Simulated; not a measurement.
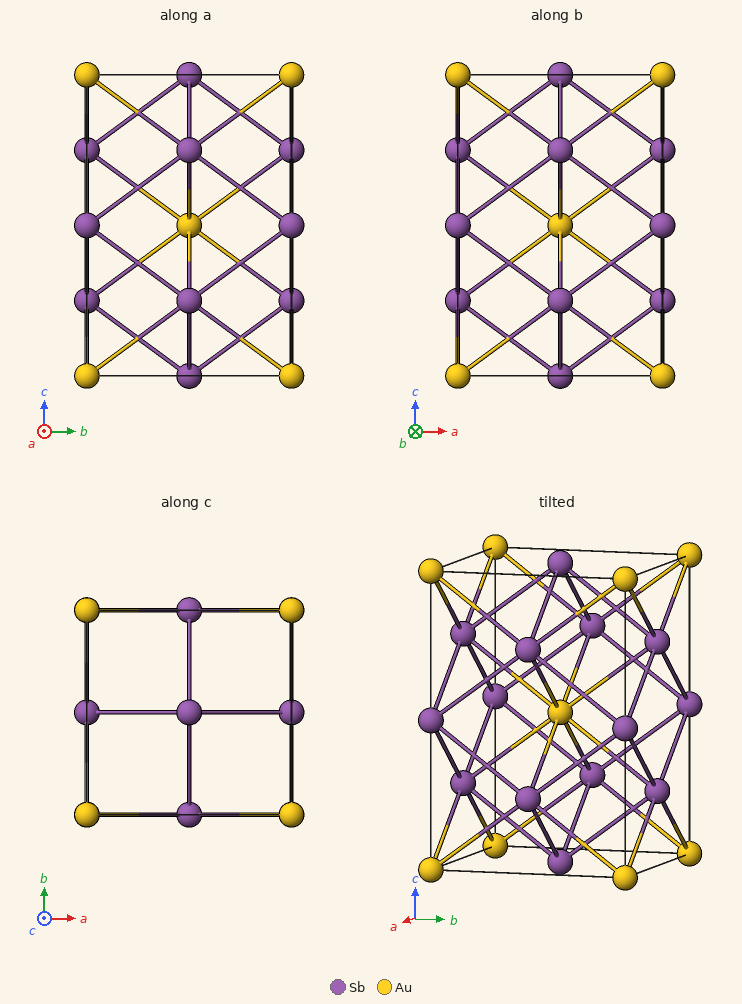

Ball-and-stick drawing of the structure, looking along the a axis, along the b axis, along the c axis and slightly off an axis. Thin lines show the conventional unit cell, with boundary atoms drawn in all their periodic places.

Lattice parameters: a = 5.145 Å, b = 5.145 Å, c = 7.570 Å, α = 90.00°, β = 90.00°, γ = 90.00°.

Give the structure in the form of a table of Wyckoff sites.

Space group I4/mmm (No. 139).
```tsv
atom	site	x	y	z
Sb	4d	0.0000	0.5000	0.2500
Sb	2b	0.5000	0.5000	0.0000
Au	2a	0.0000	0.0000	0.0000
```

The initial geometry was a structure type filled with these elements by a generator (whether the compound takes this form wasn't checked). Earlier steps of the study may have refined or changed the cell and positions. It went into a calculation with the program.

Timing: the PBE single point behind this (8 atoms in its input) took 19 s on one thread of AMD EPYC 9R45 (Zen 5), with a peak memory of 0.98 GiB. The host was shared, so the time is rough. The program was a development build.
